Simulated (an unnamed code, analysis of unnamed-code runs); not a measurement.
# Charge state 0 of V_H (site 1) in BeH2 (Ibam), part 2 of 2

Wanted: the geometry of V_H (site 1) at charge 0 in BeH2 (Ibam), and the states that it brings. We take a cell of 216 host atoms with 1 H taken out.

unnamed code; plane-wave PAW DFT, PBEsol; relaxation and single points of a defect supercell.

So far: The starting structure; Relaxing the atoms, PBEsol.

**3. Levels and charges at this geometry**

Level of this step: plane-wave PAW DFT, PBEsol; single point of a neutral defect supercell on the structure relaxed with PBEsol (unnamed code).

This run also reports how far each state near the gap is spread, and the spin density at the nuclei.

Input file q0_M1.point/input.yaml:

```yaml
crystal:
  checkpoint: "../q0_M1.relax_smeared.run"
  host: checkpoint
basis:
  ecutwfc: 420
  xc_grid: 2
hamiltonian:
  xc: pbesol
kpoints:
  mp_grid: { grid: [1, 1, 1] }
magnetization:
  spin_polarized: true
  initial_magnetization: 1
  spin_locking: { lock_magnetization: hard }
scf:
  occupations: { method: fermi_dirac, width: 0.01 }
  max_iter: 100
output:
  forces: true
  eigenvalues: true
  charged_corrections:
    epsilon: [3.63, 3.74, 3.59]
    static_epsilon: [4.37, 5.16, 5.26]
    defect_position: [0.610062, 0.532222, 0.378227]
  eigenstates: { localisation: true }
  populations: true
  efg: {}
  band_densities: [{ bands: [v1, v1] }, { bands: [c1, c1] }]
  write_density: true
  write_potential: true
  volumetric_format: npy
checkpoint:
  read: "../q0_M1.relax_smeared.run"
  write: "../q0_M1.point.run"
  compress: false
  write_wavefunctions: false
  write_every: 100000
```

The run is started by

```bash
dft run input.yaml --threads 4 --pin off --max-ram 7536MiB --backend cpu --events-out ev --progress --plain --runs-dir out
```

Numbers of over 12 decimals in the logs are rounded to 6 here.

Output:

```text
[...]
crystal.checkpoint: the structure is that of <dir>, a `relax` run, at its step 6: its result, under pbesol at a charge of 0 e; 215 atoms read, 0 with a starting moment; crystal.structure_sha256 for this input is
[...]
Crystal: 215 atoms, lattice volume = 1581.620 Å³
Basis set: ecut = 420 eV, 30935 PW (Γ), exchange–correlation on 162×180×180 points (8 copies of the dense FFT grid, shifted against one another)
Bands: 359, of which v1, the nominal top of the filled ones, is band 144 counted from 1 (143 counted from 0)
Symmetry: 1 space group operations
[...]
k-points: 1
[...]
Starting moments: Σ|m| = 1 μB on 215 of 215 sites; this step starts from the density that it was given
[...]
SCF iter   1: F=—  HF=-8748.339699 eV  |F-HF|=—  |Δ(HF+E_count)|=         —  Δρ=2.99e-7 (↑2.41e-7 ↓2.99e-7)  dr2=5.55e-9  dr2_m=1.28e-10  M=1.000 μB ∫|m|=1.069 μB  β_m=0.30  ethr=6.10e-12  ⟨swp⟩=5.0  Hψ=1493  notcnv=0
[...]
SCF iter   2: F=-8748.339699 eV  HF=-8748.339699 eV  |F-HF|=1.38e-9  |Δ(HF+E_count)|=  8.86e-10  Δρ=2.17e-7 (↑1.74e-7 ↓2.17e-7)  dr2=2.79e-9  dr2_m=7.47e-11  M=1.000 μB ∫|m|=1.069 μB  ethr=1.93e-12  ⟨swp⟩=5.0  Hψ=1801  notcnv=0
SCF 1 converged in 2 iterations: F = -8748.339699 eV  dr2 = 2.79e-9
[...]
SCF converged after 2 iterations
Magnetization: 1.0000 μB (144.0000 up, 143.0000 down)
Absolute magnetization: 1.0691 μB (∫|ρ↑−ρ↓|, with the PAW one-centre terms)
[...]
Per-site moments (μB) at R_I (Å): [(0.000154617, 0.591639), (2.473652063729537e-7, 0.591633), (-1.4221256678971133e-5, 0.591203), [... 212 left out ...]
Free energy (F): -8748.339699 eV
[...]
Internal energy: -8748.339699 eV  (E = F + TS)
E sigma→0 (E₀):  -8748.339699 eV
Fermi energy:    2.021153 (↑ 2.598278, ↓ 0.890796) eV
[...]
--- Forces (eV/Å), atoms counted from 1 ---
  atom   1  Be     0.00055998    -0.00041480    -0.00035782
  atom   2  Be     0.00004309    -0.00006367    -0.00004042
  [... 72 atoms left out ...]
  atom  75  Be    -0.00029428    -0.00366751     0.00329792
  [... 8 atoms left out ...]
  atom  84  H     -0.00019145     0.00035802    -0.00085485
  [... 15 atoms left out ...]
  atom 100  H      0.00117612     0.00122763    -0.00012792
  [... 8 atoms left out ...]
  atom 109  Be    -0.00141247    -0.00029123     0.00223914
  [... 6 atoms left out ...]
  atom 116  H     -0.00151214     0.00089903    -0.00095506
  [... 6 atoms left out ...]
  atom 123  H     -0.00057523    -0.00060781     0.00057334
  [... 1 atom left out ...]
  atom 125  H      0.00090845    -0.00146033    -0.00112309
  [... 29 atoms left out ...]
  atom 155  H      0.00041049     0.00015145    -0.00014691
  atom 156  H      0.00097670     0.00317898    -0.00142026
  [... 40 atoms left out ...]
  atom 197  H     -0.00038715     0.00042762    -0.00007221
  [... 18 atoms left out ...]
  max |Σ_I F_I| component: 1.19e-5 eV/Å
--- PAW observables at the nuclei: V_zz in 10²¹ V/m², potentials from the cell's mean, atoms counted from 1 ---
  [... 148 lines on atoms farther from the defect left out ...]
  atom  75  Be V_zz =    +0.315943   η = 0.2504   by run symmetry: allowed
            electrostatic potential = -235.794603 V   contact ρ = 235.844503 e/Å³   contact ρ_s (e/Å³): all electrons +0.425303, valence +0.493823
  [... 16 lines on atoms farther from the defect left out ...]
  atom  84  H  V_zz =    +1.206980   η = 0.5056   by run symmetry: allowed
[...]
atom 100  H  V_zz =    +1.150937   η = 0.5760   by run symmetry: allowed
[...]
atom 109  Be V_zz =    +0.301161   η = 0.2747   by run symmetry: allowed
[...]
atom 116  H  V_zz =    +1.110564   η = 0.5713   by run symmetry: allowed
[...]
atom 123  H  V_zz =    +1.107122   η = 0.6128   by run symmetry: allowed
[...]
atom 125  H  V_zz =    +1.228854   η = 0.5146   by run symmetry: allowed
[...]
atom 155  H  V_zz =    +1.216430   η = 0.4843   by run symmetry: allowed
[...]
atom 156  H  V_zz =    +1.286582   η = 0.4516   by run symmetry: allowed
[...]
atom 197  H  V_zz =    +1.197953   η = 0.4971   by run symmetry: allowed
[...]
--- Band table (eV) ---
[...]
--- Löwdin populations: 215 sites ---
  site symbol       q [e]    m [muB]
     0     Be      0.5787     0.0004
     1     Be      0.5788    -0.0000
  [... 72 atoms left out ...]
    74     Be      0.7184     0.2031
  [... 8 atoms left out ...]
    83      H      1.5906     0.0087
  [... 15 atoms left out ...]
    99      H      1.5810     0.0128
  [... 8 atoms left out ...]
   108     Be      0.7259     0.1956
  [... 6 atoms left out ...]
   115      H      1.5722    -0.0033
  [... 6 atoms left out ...]
   122      H      1.5866     0.0422
  [... 1 atom left out ...]
   124      H      1.5873     0.0133
  [... 29 atoms left out ...]
   154      H      1.5874     0.0002
   155      H      1.5906     0.0092
  [... 40 atoms left out ...]
   196      H      1.5841     0.0000
  [... 18 atoms left out ...]
  spilling = 0.064267 (of n_electrons = 287.000000)
--- Band densities, each state counted as filled ---
  window                                       electrons  max residual (eV)  cut levels
  bands: [v1, v1]                    1.000000 + 1.000000             4.3e-5           0
  bands: [c1, c1]                    1.000000 + 1.000000             4.0e-6           0
```

Elapsed: 30 s, on 4 threads of Intel Xeon Platinum 8488C (Sapphire Rapids), shared host; peak memory 3.2 GiB; 1.9 min of CPU time.

From eigenstates.tsv, first k-point; energies on the run's zero. The participation number counts the atoms that a state is spread over, of 215; bands count from 0.

```tsv
spin	band	energy (eV)	occupation	participation	largest share on	share
down	137	-1.367	1.00	99.9	H156	0.02
down	138	-1.084	1.00	81.6	H157	0.03
down	139	-1.042	1.00	73.3	H122	0.04
down	140	-1.037	1.00	82.3	H31	0.03
down	141	-1.032	1.00	80.4	H84	0.03
down	142	-0.988	1.00	155.8	H139	0.02
down	143	2.770	0.00	8.4	Be75	0.23
down	144	3.936	0.00	192.0	H157	0.01
down	145	4.407	0.00	183.8	H116	0.01
down	146	4.430	0.00	99.4	H175	0.02
down	147	4.432	0.00	81.9	H121	0.02
up	138	-1.098	1.00	79.6	H157	0.03
up	139	-1.044	1.00	80.9	H50	0.03
up	140	-1.040	1.00	98.3	H190	0.02
up	141	-1.038	1.00	115.0	H12	0.02
up	142	-0.992	1.00	149.0	H139	0.02
up	143	1.273	1.00	6.3	Be75	0.28
up	144	3.924	0.00	192.3	H155	0.01
up	145	4.395	0.00	183.8	H116	0.01
up	146	4.425	0.00	155.4	H175	0.01
up	147	4.426	0.00	108.6	H192	0.02
up	148	4.432	0.00	155.0	H155	0.02
```

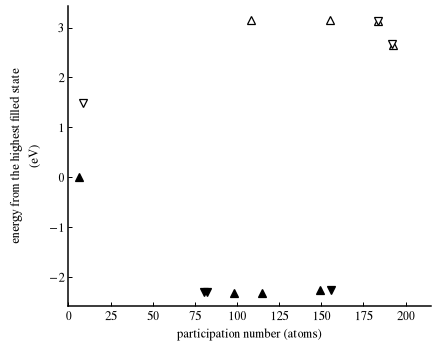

States next to the filling edge at the first k-point: energy against spread. Filled marks are occupied, open marks empty; triangles up and down are the spins.

Under PBEsol at the zone centre alone, the highest filled state is spin up, spread over 6 of 215 atoms, and the lowest empty one, 1.50 eV above it, is spin down, spread over 8 of 215 atoms.

Löwdin populations of the atoms near the centre, and their excess over far atoms of the same element, which can also hold differences between inequivalent host sites (the log counts sites from 0):

```tsv
atom	distance from the centre (Å)	electrons	excess
Be75	1.43	0.718	0.143
Be109	1.49	0.726	0.151
H116	2.07	1.572	-0.014
H156	2.16	1.591	0.004
H100	2.33	1.581	-0.005
H125	2.37	1.587	0.001
H84	2.39	1.591	0.004
H155	2.47	1.587	0.001
```

The largest moments in the atoms' spheres: Be75 0.04, Be109 0.04, H123 0.01, H65 0.00, H139 0.00, Be77 0.00 μB.

Contact couplings A = (2/3) μ0 ge μB gN μN ρs / (2S h), for each element's most abundant magnetic isotope:

```tsv
atom	isotope	distance from the centre (Å)	contact spin density (e/Å³)	A (MHz)
Be75	9Be	1.43	0.425	-39.6
Be109	9Be	1.49	0.378	-35.2
H123	1H	2.58	0.0429	28.4
H65	1H	4.26	0.0230	15.3
H116	1H	2.07	-0.0224	-14.9
H99	1H	3.37	0.0157	10.4
H139	1H	2.61	0.0124	8.2
H124	1H	4.19	0.0106	7.0
H107	1H	4.24	0.00904	6.0
H156	1H	2.16	-0.00856	-5.7
```

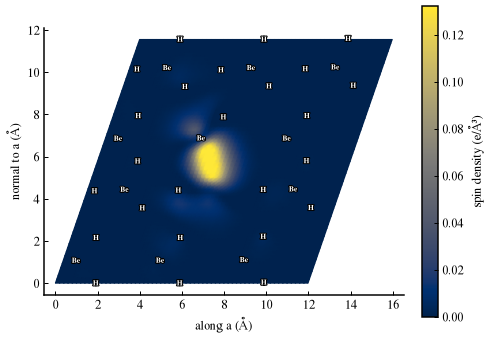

Spin density in the ab plane at fractional z = 0.378, through the centre, with atoms of Be and H within 0.45 Å of it.

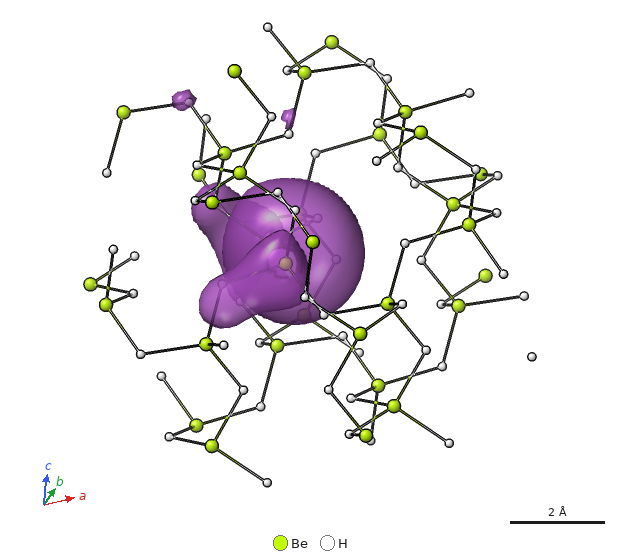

Surface of spin density = 0.01 e/Å³, which holds about 70 % of the integral of its size. Atoms within 5.5 Å of the centre are drawn. Bonds to atoms that aren't drawn are left out.

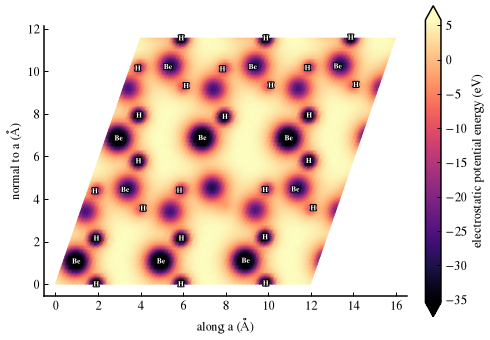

Electrostatic potential energy in the ab plane at fractional z = 0.378, through the centre, with atoms of Be and H within 0.45 Å of it. With pseudopotentials it is smooth inside the atoms' cores, unlike the true potential.

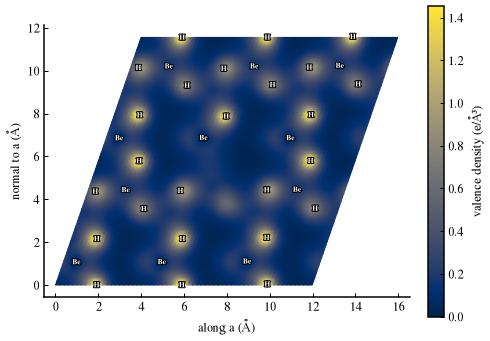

Valence density in the ab plane at fractional z = 0.378, through the centre, with atoms of Be and H within 0.45 Å of it. It is the smooth field of the valence electrons, not physical close to the nuclei.

From the caveats of place-levels on the PBEsol run of this state at the zone centre alone, each cut to its opening words:

- charge 0 (1 μB): its only k-point is the zone centre, where a defect's energies can be off by tenths of an eV or more
- charge 0 (1 μB): flagged: stability check not made

**4. Outcome**

- charge: 0
- total moment: 1.00 μB, locked in the input
- energy gained in the first finished relaxation of this state as set up: 0.99 eV, from the randomly displaced start
- largest displacement from the ideal sites: 0.22 Å
- atoms nearest to the centre: Be 1.43, Be 1.49, H 2.07, H 2.16, H 2.33, H 2.37, H 2.39 Å
- highest filled state at the first k-point: spin up, spread over 6 of 215 atoms
- lowest empty state at the first k-point: 1.50 eV above it, spin down, spread over 8 of 215 atoms
- largest contact hyperfine coupling: -40 MHz (9Be, Be75)

In words: At charge 0 the cell relaxes by 0.99 eV from its start (a figure that depends in part on that start) in its first finished relaxation; after the last one (PBEsol) atoms stand up to 0.22 Å from the ideal sites; at the first k-point the highest filled state is spread over 6 of 215 atoms and the lowest empty one lies 1.50 eV above it. place-levels (PBEsol) holds charge 0 at 1 μB, and puts (+1/0) at 3.13 eV above the valence top, with a gap of 4.88 eV. The energy fell by 0.987 eV from the randomly displaced start; against the sites as typed, H156 ends farthest off, by 0.22 Å, once the mean shift is taken out. Limits: PBEsol makes the gap too small and tends to spread out bound carriers.

[Logs are printed without paths, hosts, clocks, repeated set-up lines and the standing remarks that a program may print on its own settings, such as how far it seeks lower states.]

[Hosts, paths, dates, database ids (printed as entryN), source tags and the programs' standing remarks are cut or masked in the printed files.]

[A defect's name tells the site on which it was built; relaxed atoms can leave that site.]

[For some hosts the program warned that the k-mesh of the response run may be too coarse for force constants and the static dielectric constant; such warnings are not shown here.]
